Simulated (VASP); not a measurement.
# Atoms in DyN

DyN (space group Fm3̄m, No. 225), with a = 4.764 Å. The picture shows the structure after relaxing cell and atoms with LDA in VASP.

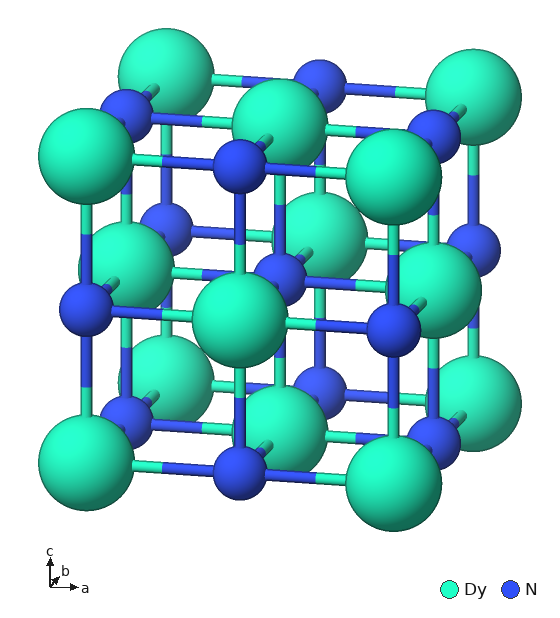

An atom on a face belongs half to this cell, one on an edge a quarter and one at a corner an eighth, since the neighbouring cells share it. That gives:

| element | place | drawn | share of each | atoms |
| --- | --- | --- | --- | --- |
| Dy | at a corner | 8 | 1/8 | 1 |
| Dy | on a face | 6 | 1/2 | 3 |
| N | on an edge | 12 | 1/4 | 3 |
| N | inside | 1 | 1 | 1 |

So the cell holds 4 Dy and 4 N, which is four formula units of DyN.

Its volume is 108.13 Å³ and the atoms in it weigh 706.03 u, so the density is 706.03 × 1.6605 / 108.13 = 10.84 g/cm³.

Run time: 3.8 min on 4 MPI ranks of AMD EPYC 7R43 (Zen 3), shared host (VASP, cell relaxation, LDA, spin-polarised, DyN, 2 atoms, k-mesh 8×8×8, cutoff 520 eV).
